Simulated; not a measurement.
## The substitutional impurity I_F in MgF2 (P4_2/mnm) at charge −1

Aim: the structure, spin and electronic states of I_F in MgF2 (P4_2/mnm) with charge −1. The model is a cell of 72 host atoms with 1 F taken out and 1 I put in.

Main program and level: unnamed code; plane-wave PAW DFT, PBEsol; relaxation and single points of a defect supercell at fixed charge in a uniform background.

## (1) Set-up

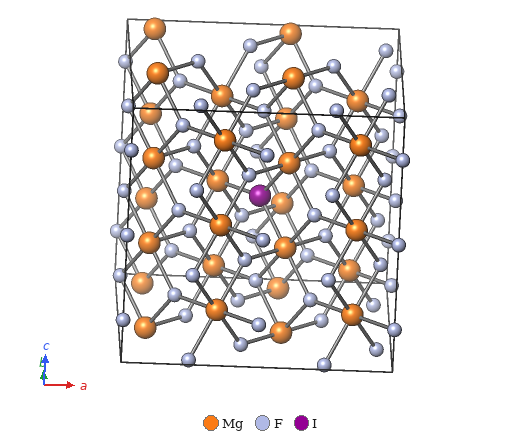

The starting structure, seen slightly off an axis (magnesium orange, fluorine light blue, iodine purple). Bonds to atoms that aren't drawn are left out. Some periodic images of atoms are drawn too.

The cell holds 72 atoms: 24 Mg, 47 F and 1 I. Its edges and angles: a = 9.279 Å, b = 9.279 Å, c = 9.191 Å, α = 90.0°, β = 90.0°, γ = 90.0°. It derives from MgF2 (space group P4_2/mnm). Nearest the centre at fractional (0.402, 0.598, 0.500): I28 at 0.00 Å, Mg25 at 1.99 Å, Mg62 at 2.00 Å, Mg68 at 2.00 Å, F48 at 2.58 Å, F29 at 2.82 Å, F15 at 2.82 Å, F35 at 2.82 Å. The cell carries charge −1.

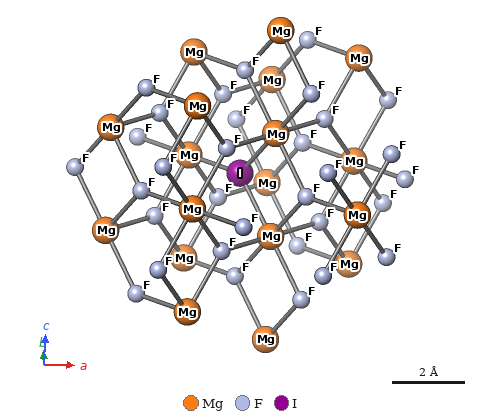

The atoms within 5 Å of the centre.

Known beforehand: the electronic dielectric constant, (2.03, 2.03, 2.06), and the static one, (5.73, 5.73, 4.84), from a response run on this crystal (DFPT, PBEsol) at that run's own cell.

The cell's shortest repeat is 9.2 Å.

The total moment is held at 1 μB.

## (2) Relaxing the atoms, PBEsol

Random displacements of about 0.05 Å break the site symmetry at the start, so that the relaxation can reach a distorted minimum if there is one. Forces are taken at one point at (¼, ¼, ¼). The cell holds 1 electron more than the neutral one, with a uniform background that keeps it neutral on the whole. The electron count is odd, so at least one spin is unpaired; this run locks the moment at 1 μB.

Contents of qm1_M1.relax/input.yaml:

```yaml
crystal:
  lattice:
    - [9.27873723, 0.0, 0.0]
    - [0.0, 9.27873723, 0.0]
    - [0.0, 0.0, 9.19092355]
  atoms:
    - { symbol: Mg, position: [0.25, 0.25, 0.16666667] }
    - { symbol: Mg, position: [0.0, 0.0, 0.0] }
    - { symbol: F, position: [0.34826869, 0.34826869, 0.0] }
    - { symbol: F, position: [0.40173131, 0.09826869, 0.16666667] }
    - { symbol: F, position: [0.15173131, 0.15173131, 0.0] }
    - { symbol: F, position: [0.09826869, 0.40173131, 0.16666667] }
    - { symbol: Mg, position: [0.25, 0.25, 0.5] }
    - { symbol: Mg, position: [0.0, 0.0, 0.33333333] }
    - { symbol: F, position: [0.34826869, 0.34826869, 0.33333333] }
    - { symbol: F, position: [0.40173131, 0.09826869, 0.5] }
    - { symbol: F, position: [0.15173131, 0.15173131, 0.33333333] }
    - { symbol: F, position: [0.09826869, 0.40173131, 0.5] }
    - { symbol: Mg, position: [0.25, 0.25, 0.83333333] }
    - { symbol: Mg, position: [0.0, 0.0, 0.66666667] }
    - { symbol: F, position: [0.34826869, 0.34826869, 0.66666667] }
    - { symbol: F, position: [0.40173131, 0.09826869, 0.83333333] }
    - { symbol: F, position: [0.15173131, 0.15173131, 0.66666667] }
    - { symbol: F, position: [0.09826869, 0.40173131, 0.83333333] }
    - { symbol: Mg, position: [0.25, 0.75, 0.16666667] }
    - { symbol: Mg, position: [0.0, 0.5, 0.0] }
    - { symbol: F, position: [0.34826869, 0.84826869, 0.0] }
    - { symbol: F, position: [0.40173131, 0.59826869, 0.16666667] }
    - { symbol: F, position: [0.15173131, 0.65173131, 0.0] }
    - { symbol: F, position: [0.09826869, 0.90173131, 0.16666667] }
    - { symbol: Mg, position: [0.25, 0.75, 0.5] }
    - { symbol: Mg, position: [0.0, 0.5, 0.33333333] }
    - { symbol: F, position: [0.34826869, 0.84826869, 0.33333333] }
    - { symbol: I, position: [0.40173131, 0.59826869, 0.5] }
    - { symbol: F, position: [0.15173131, 0.65173131, 0.33333333] }
    - { symbol: F, position: [0.09826869, 0.90173131, 0.5] }
    - { symbol: Mg, position: [0.25, 0.75, 0.83333333] }
    - { symbol: Mg, position: [0.0, 0.5, 0.66666667] }
    - { symbol: F, position: [0.34826869, 0.84826869, 0.66666667] }
    - { symbol: F, position: [0.40173131, 0.59826869, 0.83333333] }
    - { symbol: F, position: [0.15173131, 0.65173131, 0.66666667] }
    - { symbol: F, position: [0.09826869, 0.90173131, 0.83333333] }
    - { symbol: Mg, position: [0.75, 0.25, 0.16666667] }
    - { symbol: Mg, position: [0.5, 0.0, 0.0] }
    - { symbol: F, position: [0.84826869, 0.34826869, 0.0] }
    - { symbol: F, position: [0.90173131, 0.09826869, 0.16666667] }
    - { symbol: F, position: [0.65173131, 0.15173131, 0.0] }
    - { symbol: F, position: [0.59826869, 0.40173131, 0.16666667] }
    - { symbol: Mg, position: [0.75, 0.25, 0.5] }
    - { symbol: Mg, position: [0.5, 0.0, 0.33333333] }
    - { symbol: F, position: [0.84826869, 0.34826869, 0.33333333] }
    - { symbol: F, position: [0.90173131, 0.09826869, 0.5] }
    - { symbol: F, position: [0.65173131, 0.15173131, 0.33333333] }
    - { symbol: F, position: [0.59826869, 0.40173131, 0.5] }
    - { symbol: Mg, position: [0.75, 0.25, 0.83333333] }
    - { symbol: Mg, position: [0.5, 0.0, 0.66666667] }
    - { symbol: F, position: [0.84826869, 0.34826869, 0.66666667] }
    - { symbol: F, position: [0.90173131, 0.09826869, 0.83333333] }
    - { symbol: F, position: [0.65173131, 0.15173131, 0.66666667] }
    - { symbol: F, position: [0.59826869, 0.40173131, 0.83333333] }
    - { symbol: Mg, position: [0.75, 0.75, 0.16666667] }
    - { symbol: Mg, position: [0.5, 0.5, 0.0] }
    - { symbol: F, position: [0.84826869, 0.84826869, 0.0] }
    - { symbol: F, position: [0.90173131, 0.59826869, 0.16666667] }
    - { symbol: F, position: [0.65173131, 0.65173131, 0.0] }
    - { symbol: F, position: [0.59826869, 0.90173131, 0.16666667] }
    - { symbol: Mg, position: [0.75, 0.75, 0.5] }
    - { symbol: Mg, position: [0.5, 0.5, 0.33333333] }
    - { symbol: F, position: [0.84826869, 0.84826869, 0.33333333] }
    - { symbol: F, position: [0.90173131, 0.59826869, 0.5] }
    - { symbol: F, position: [0.65173131, 0.65173131, 0.33333333] }
    - { symbol: F, position: [0.59826869, 0.90173131, 0.5] }
    - { symbol: Mg, position: [0.75, 0.75, 0.83333333] }
    - { symbol: Mg, position: [0.5, 0.5, 0.66666667] }
    - { symbol: F, position: [0.84826869, 0.84826869, 0.66666667] }
    - { symbol: F, position: [0.90173131, 0.59826869, 0.83333333] }
    - { symbol: F, position: [0.65173131, 0.65173131, 0.66666667] }
    - { symbol: F, position: [0.59826869, 0.90173131, 0.83333333] }
  host:
    repeats: [2, 2, 3]
    atoms:
      - { symbol: Mg, position: [0.5, 0.5, 0.5] }
      - { symbol: Mg, position: [0.0, 0.0, 0.0] }
      - { symbol: F, position: [0.69653738, 0.69653738, 0.0] }
      - { symbol: F, position: [0.80346262, 0.19653738, 0.5] }
      - { symbol: F, position: [0.30346262, 0.30346262, 0.0] }
      - { symbol: F, position: [0.19653738, 0.80346262, 0.5] }
total_charge: -1
basis:
  ecutwfc: 420
  xc_grid: 2
hamiltonian:
  xc: pbesol
  pseudopotentials: { kind: paw, paw: { folder: soft_1 }, xc_functional: pbe }
kpoints:
  mp_grid: { grid: [1, 1, 1], shift: [0.25, 0.25, 0.25] }
magnetization:
  spin_polarized: true
  initial_magnetization: 1
  spin_locking: { lock_magnetization: hard }
scf:
  occupations: { method: fixed }
  max_iter: 100
output:
  forces: true
  charged_corrections:
    epsilon: [2.03, 2.03, 2.06]
    static_epsilon: [5.73, 5.73, 4.84]
    defect_position: [0.401731, 0.598269, 0.5]
relax:
  f_tol: 0.02
  max_steps: 80
  random_displacement: { amplitude: 0.05, seed: 9943 }
checkpoint:
  write: "../qm1_M1.relax.run"
  compress: false
  write_wavefunctions: true
  write_every: 100000
```

Launch:

```bash
> dft run input.yaml --threads 4 --pin off --max-ram 7536MiB --backend cpu --events-out ev --progress --plain --runs-dir out
```

Numbers of over 12 decimals in the logs are rounded to 6 here.

The log of the run:

```text
[... repeated set-up lines and file paths are left out, and long positions are rounded to six places ...]
Engine: dft, aarch64-unknown-linux-gnu
Pseudopotentials: kind: paw
Pseudopotential: Mg, paw, valence charge 10, recommended cutoff 420 eV (normal), soft_1/Mg.paw
Pseudopotential: F, paw, valence charge 7, recommended cutoff 420 eV (normal), soft_1/F.paw
Pseudopotential: I, paw, valence charge 17, recommended cutoff 420 eV (normal), soft_1/I.paw
Functional definition: PBEsol
  exchange = pbesol_x
  correlation = pbesol_c
Crystal: 72 atoms, lattice volume = 791.292 Å³
Basis set: ecut = 420 eV, 15483 PW (Γ), exchange–correlation on 128×128×128 points (8 copies of the dense FFT grid, shifted against one another)
Bands: 366, of which v1, the nominal top of the filled ones, is band 294 counted from 1 (293 counted from 0)
Symmetry: 1 space group operations
k-points: 1
Non-local potential: Mg, projectors of the file, l = 0: 3, l = 1: 2, l = 2: 1
Non-local potential: F, projectors of the file, l = 0: 2, l = 1: 2, l = 2: 1
Non-local potential: I, projectors of the file, l = 0: 2, l = 1: 2, l = 2: 2, l = 3: 1
PAW form: soft (Blöchl's): semilocal exchange-correlation on the pseudo side does not see the compensation charge
PAW frozen core: Mg, regenerated for the run's functional, and the local potential with it (the file was generated under x = pbe(κ = 0.804, μ = 0.219515), c = pbe(β = 0.066725))
PAW frozen core: F, regenerated for the run's functional, and the local potential with it (the file was generated under x = pbe(κ = 0.804, μ = 0.219515), c = pbe(β = 0.066725))
PAW frozen core: I, regenerated for the run's functional, and the local potential with it (the file was generated under x = pbe(κ = 0.804, μ = 0.219515), c = pbe(β = 0.066725))
PAW one-centre angular grid: Mg, 110 points (default); XC on 64 Gauss nodes
PAW one-centre angular grid: F, 110 points (default); XC on 64 Gauss nodes
PAW one-centre angular grid: I, 590 points (default); XC on 64 Gauss nodes
Initial density: superposition of atomic densities (chi_scale 0.1, normalization cell, long waves kept (reshape's long-wave potential 0.78 eV rms))
Starting moments: Σ|m| = 1 μB on 72 of 72 sites
Initial wavefunctions: pseudopotential atomic-orbital guess
Functional: x = pbesol(κ = 0.804, μ = 0.123457), c = pbesol(β = 0.046)
SCF iter   1: F=—  HF=-91072.210277 eV  |F-HF|=—  |Δ(HF+E_count)|=         —  Δρ=6.20e-2 (↑6.20e-2 ↓6.19e-2)  dr2=1.06e2  dr2_m=1.18e-1  M=1.000 μB ∫|m|=1.070 μB  β_m=0.30  ethr=3.10e-3  ⟨swp⟩=6.0  Hψ=2210  notcnv=0  defer=138
preconditioner: auto → Resta (q_TF=auto, 2.596 Å⁻¹)  ε∞=3.8  [insulator: Δε(μ)=0.351 eV  Ē_g=13.459 eV  n_scr=250 (ndim 8)  ℏωp=22.4 eV  f_vac=0.005  ε∞_Penn≈3.8]
spin=Collinear: Resta preconditioning applied to the charge; magnetization (m = ρ↑ − ρ↓) channel mixes plain (no charge-response kernel on spin).
SCF iter   2: F=—  HF=-91049.811715 eV  |F-HF|=—  |Δ(HF+E_count)|=    2.24e1  Δρ=3.49e-2 (↑3.35e-2 ↓3.49e-2)  dr2=3.57e1  dr2_m=1.49e-2  M=1.000 μB ∫|m|=1.010 μB  β_m=0.47  ethr=3.10e-3  ⟨swp⟩=3.5  Hψ=1340  notcnv=0  defer=138
SCF iter   3: F=—  HF=-91039.979097 eV  |F-HF|=—  |Δ(HF+E_count)|=    9.83e0  Δρ=1.19e-2 (↑1.16e-2 ↓1.19e-2)  dr2=6.52e0  dr2_m=2.55e-3  M=1.000 μB ∫|m|=1.016 μB  β_m=0.62  ethr=3.10e-3  ⟨swp⟩=3.0  Hψ=1336  notcnv=0  defer=138
SCF iter   4: F=—  HF=-91037.965799 eV  |F-HF|=—  |Δ(HF+E_count)|=    2.01e0  Δρ=3.12e-3 (↑3.12e-3 ↓3.05e-3)  dr2=3.60e-1  dr2_m=4.07e-4  M=1.000 μB ∫|m|=1.023 μB  β_m=0.70  ethr=1.11e-3  ⟨swp⟩=3.0  Hψ=1090  notcnv=0  defer=140
SCF iter   5: F=—  HF=-91037.937033 eV  |F-HF|=—  |Δ(HF+E_count)|=   2.88e-2  Δρ=1.62e-3 (↑1.62e-3 ↓1.56e-3)  dr2=6.79e-2  dr2_m=1.33e-4  M=1.000 μB ∫|m|=1.022 μB  β_m=0.73  ethr=6.13e-5  ⟨swp⟩=2.5  Hψ=1329  notcnv=0  defer=140
SCF iter   6: F=—  HF=-91037.941035 eV  |F-HF|=—  |Δ(HF+E_count)|=   4.00e-3  Δρ=6.52e-4 (↑6.52e-4 ↓6.49e-4)  dr2=1.17e-2  dr2_m=4.44e-5  M=1.000 μB ∫|m|=1.021 μB  β_m=0.76  ethr=1.16e-5  ⟨swp⟩=3.0  Hψ=990  notcnv=0  defer=141
SCF iter   7: F=—  HF=-91037.943428 eV  |F-HF|=—  |Δ(HF+E_count)|=   2.39e-3  Δρ=1.55e-4 (↑1.55e-4 ↓1.52e-4)  dr2=6.08e-4  dr2_m=2.62e-6  M=1.000 μB ∫|m|=1.019 μB  β_m=0.83  ethr=1.99e-6  ⟨swp⟩=2.0  Hψ=985  notcnv=0  defer=141
SCF iter   8: F=—  HF=-91037.945669 eV  |F-HF|=—  |Δ(HF+E_count)|=   2.24e-3  Δρ=5.60e-5 (↑5.60e-5 ↓5.27e-5)  dr2=9.14e-5  dr2_m=5.83e-7  M=1.000 μB ∫|m|=1.019 μB  β_m=0.86  ethr=1.04e-7  ⟨swp⟩=2.5  Hψ=1203  notcnv=0  defer=141
SCF iter   9: F=—  HF=-91037.945711 eV  |F-HF|=—  |Δ(HF+E_count)|=   4.23e-5  Δρ=2.69e-5 (↑2.69e-5 ↓2.62e-5)  dr2=1.49e-5  dr2_m=5.33e-8  M=1.000 μB ∫|m|=1.019 μB  β_m=0.78  ethr=1.56e-8  ⟨swp⟩=2.0  Hψ=1136  notcnv=0  defer=141
SCF iter  10: F=-91037.945711 eV  HF=-91037.945711 eV  |F-HF|=2.56e-7  |Δ(HF+E_count)|=   6.31e-7  Δρ=7.96e-6 (↑7.92e-6 ↓7.96e-6)  dr2=1.51e-6  dr2_m=3.14e-9  M=1.000 μB ∫|m|=1.019 μB  ethr=1.70e-9  ⟨swp⟩=4.0  Hψ=1868  notcnv=0
SCF 1 converged in 10 iterations: F = -91037.945711 eV  dr2 = 1.51e-6
  greatest PAW one-centre occupation: 1.001 electrons in one spin orbital (limit 2), on the Mg atom at site 24 (counted from 0), in its partial waves of l = 1
relax step   1: F+E_penalty+E_count = -91037.94571095 eV  Δ(F+E_penalty+E_count) = +0.000e0 eV  max|allowed force component| = 1.280e1 eV/Å  Δτ_max = 0.0000 Å  (10 SCF iters, dr2 threshold 1.00e-5 eV, accepted)
[... the SCF cycles and remarks between the steps are left out from here to the last step ...]
relax step   2: F+E_penalty+E_count = -91043.21726979 eV  Δ(F+E_penalty+E_count) = -5.272e0 eV  max|allowed force component| = 5.553e0 eV/Å  Δτ_max = 0.1949 Å  (5 SCF iters, dr2 threshold 1.00e-4 eV, accepted)
relax step   3: F+E_penalty+E_count = -91046.33735858 eV  Δ(F+E_penalty+E_count) = -3.120e0 eV  max|allowed force component| = 3.060e0 eV/Å  Δτ_max = 0.2000 Å  (6 SCF iters, dr2 threshold 1.00e-4 eV, accepted)
relax step   4: F+E_penalty+E_count = -91047.42195873 eV  Δ(F+E_penalty+E_count) = -1.085e0 eV  max|allowed force component| = 6.130e-1 eV/Å  Δτ_max = 0.1991 Å  (6 SCF iters, dr2 threshold 1.00e-4 eV, accepted)
relax step   5: F+E_penalty+E_count = -91047.60619371 eV  Δ(F+E_penalty+E_count) = -1.842e-1 eV  max|allowed force component| = 1.140e-1 eV/Å  Δτ_max = 0.2000 Å  (6 SCF iters, dr2 threshold 2.35e-5 eV, accepted)
relax step   6: F+E_penalty+E_count = -91047.62234133 eV  Δ(F+E_penalty+E_count) = -1.615e-2 eV  max|allowed force component| = 1.341e-1 eV/Å  Δτ_max = 0.1022 Å  (7 SCF iters, dr2 threshold 8.12e-7 eV, accepted)
relax step   7: F+E_penalty+E_count = -91047.62514300 eV  Δ(F+E_penalty+E_count) = -2.802e-3 eV  max|allowed force component| = 7.263e-2 eV/Å  Δτ_max = 0.0746 Å  (6 SCF iters, dr2 threshold 1.12e-6 eV, accepted)
relax step   8: F+E_penalty+E_count = -91047.62621471 eV  Δ(F+E_penalty+E_count) = -1.072e-3 eV  max|allowed force component| = 4.502e-3 eV/Å  Δτ_max = 0.0141 Å  (5 SCF iters, dr2 threshold 1.55e-6 eV, accepted)
iter 1 solved again at ethr=3.72e-11 eV; its pass at ethr=3.10e-3 eV (dr2=2.18e-7 eV) is discarded
SCF iter   1: F=—  HF=-91047.626215 eV  |F-HF|=—  |Δ(HF+E_count)|=         —  Δρ=3.35e-6 (↑3.35e-6 ↓3.23e-6)  dr2=2.18e-7  dr2_m=3.17e-10  M=1.000 μB ∫|m|=1.018 μB  β_m=0.30  ethr=3.72e-11  ⟨swp⟩=1.0  Hψ=1790  notcnv=0  defer=141
SCF iter   2: F=-91047.626215 eV  HF=-91047.626215 eV  |F-HF|=6.39e-9  |Δ(HF+E_count)|=   5.78e-9  Δρ=2.01e-6 (↑2.01e-6 ↓1.97e-6)  dr2=9.19e-8  dr2_m=1.75e-10  M=1.000 μB ∫|m|=1.018 μB  ethr=1.70e-11  ⟨swp⟩=2.0  Hψ=1963  notcnv=0
SCF 9 converged in 2 iterations: F = -91047.626215 eV  dr2 = 9.19e-8
relax step   9: F+E_penalty+E_count = -91047.62621477 eV  Δ(F+E_penalty+E_count) = -5.685e-8 eV  max|allowed force component| = 4.501e-3 eV/Å  Δτ_max = 0.0000 Å  (2 SCF iters, accepted)
NSCF: frozen V_eff on 1 k-points
the band table was solved once a step of the walk had ended and its energy, with any forces and stress, was formed, with the checks that follow a solve (3060 applications of the Hamiltonian). They found nothing against the state; [...]
SCF converged after 2 iterations
Magnetization: 1.0000 μB (294.0000 up, 293.0000 down)
Absolute magnetization: 1.0199 μB (∫|ρ↑−ρ↓|, with the PAW one-centre terms)
Spin contamination: 0.0002 ħ² per cell (⟨S²⟩ above its minimum at these occupations)
Per-site moments (μB) at R_I (Å): [(0.0036973, 0.817292), (0.00325575, 0.805681), (0.00242054, 0.823024), [... 69 left out ...]
Free energy (F): -91047.626215 eV
Harris-Foulkes:  -91047.626215 eV  (|F-HF|=6.39e-9)
Internal energy: -91047.626215 eV  (E = F + TS)
E sigma→0 (E₀):  -91047.626215 eV
Fermi energy:    10.165658 (↑ 10.165658, ↓ 4.896474) eV
--- Per-component energies (eV) ---
  E_band       = -9975.898179
  E_kinetic    = 11244.195605
  E_local      = -66846.562758  (includes V_loc(G=0)·N_el)
  E_nonlocal   = 8926.220753
  E_hartree    = 23534.561260
  E_xc         = -4355.528611
  E_vxc        = -5599.258760  (∫ρ·V_xc dr)
  E_paw        = -20982.343461  (= ΣΔE_a)
  E_vpaw       = -4769.643182  (= ΣTr[D̂ρ^β])
  E_aug_tail   = 0.026436  (compensation charges beyond the density's cutoff)
  E_ewald      = -42572.015076
  E_core_change = 3.819637  (= ΣΔE_core)
  E_smearing   = -0.000000  (= −TS)
  E_closure    = 0.000000  (closes the sum)
  E_deformation_potential = -13.300145  (in the stress; not in F)
  Σ components = -91047.626215   (vs F -91047.626215, Δ=0.00e0)
--- Forces (eV/Å), atoms counted from 1 ---
  atom   1  Mg    -0.00015069    -0.00081599    -0.00021811
  atom   2  Mg    -0.00024015    -0.00012890    -0.00027993
  [... 12 atoms left out ...]
  atom  15  F      0.00009452     0.00213441    -0.00118654
  [... 9 atoms left out ...]
  atom  25  Mg    -0.00200068     0.00302386     0.00052590
  [... 2 atoms left out ...]
  atom  28  I     -0.00171473     0.00358931    -0.00074876
  atom  29  F      0.00013889     0.00001123    -0.00097253
  [... 3 atoms left out ...]
  atom  33  F     -0.00003565    -0.00287359    -0.00001371
  [... 1 atom left out ...]
  atom  35  F      0.00015790     0.00038196     0.00092063
  [... 12 atoms left out ...]
  atom  48  F     -0.00140271     0.00274316    -0.00012731
  [... 13 atoms left out ...]
  atom  62  Mg     0.00118520    -0.00306976    -0.00283540
  [... 5 atoms left out ...]
  atom  68  Mg     0.00131515    -0.00309447     0.00256377
  [... 2 atoms left out ...]
  atom  71  F     -0.00044391     0.00181678    -0.00284362
  [... 1 atom left out ...]
  max |Σ_I F_I| component: 2.33e-4 eV/Å
--- Charged-cell corrections in eV (Makov–Payne, q = -1.000 e, ε = [5.730, 5.730, 4.840]) ---
  F (periodic)     = -91047.626215  (uncorrected; the corrections below are reported, never added to it)
  E_corr1          = +0.406973  (monopole, q²α_M/2ε̄L, of the cell on which ε is isotropic)
  F Makov-Payne    = -91047.219242  (F + E_corr1; no measured alignment; for a localised charge, not one spread in a band: unchecked)
  no potential alignment in this run, which stands beside a crystal: run the host's input off dft write-host-input, and read the two finished runs by dft place-levels (neither reads a slab, a wire or a sheet, whose cell leaves a vacuum)
--- Band table (eV) ---
  k-point 0 ↑: bands = ["-68.0836", "-68.0125", "-68.0088", "-68.0056", [... 358 left out ...] "18.1671", "18.1942", "18.2342", "18.3306"]
  k-point 0 ↓: bands = ["-68.0790", "-68.0092", "-68.0054", "-68.0019", [... 358 left out ...] "18.2290", "18.2575", "18.2992", "18.3919"]
--- Relaxed structure (9 steps of the walk, 9 accepted, 0 SCFs on fresh bases) ---
  F+E_penalty+E_count = -91047.62621477 eV   max|allowed force component| = 4.501e-3 eV/Å
  atoms:
    - { symbol: Mg, position: [0.249745, 0.247691, 0.164757] }
    - { symbol: Mg, position: [0.000411, -0.002592, -0.000703] }
    [... 12 atoms left out ...]
    - { symbol: F, position: [0.353006, 0.342411, 0.669408] }
    [... 9 atoms left out ...]
    - { symbol: Mg, position: [0.195217, 0.774472, 0.499213] }
    [... 2 atoms left out ...]
    - { symbol: I, position: [0.432243, 0.653955, 0.498956] }
    - { symbol: F, position: [0.137398, 0.660784, 0.328157] }
    [... 3 atoms left out ...]
    - { symbol: F, position: [0.316711, 0.881289, 0.672861] }
    [... 1 atom left out ...]
    - { symbol: F, position: [0.137268, 0.661039, 0.670408] }
    [... 12 atoms left out ...]
    - { symbol: F, position: [0.598339, 0.383910, 0.499279] }
    [... 13 atoms left out ...]
    - { symbol: Mg, position: [0.523113, 0.469831, 0.314299] }
    [... 5 atoms left out ...]
    - { symbol: Mg, position: [0.522864, 0.470003, 0.684184] }
    [... 2 atoms left out ...]
    - { symbol: F, position: [0.682926, 0.623898, 0.678120] }
    [... 1 atom left out ...]
```

The job ended after 3.1 min (4 threads of Arm Neoverse V2, shared host; peak memory 3.2 GiB; 12 min of CPU time).

[end of part 1 of 2]

[Logs are printed without paths, hosts, clocks, repeated set-up lines and the standing remarks that a program may print on its own settings, such as how far it seeks lower states.]

[Hosts, paths, dates, database ids (printed as entryN), source tags and the programs' standing remarks are cut or masked in the printed files.]

[A defect's name tells the site on which it was built; relaxed atoms can leave that site.]

[For some hosts the program warned that the k-mesh of the response run may be too coarse for force constants and the static dielectric constant; such warnings are not shown here.]
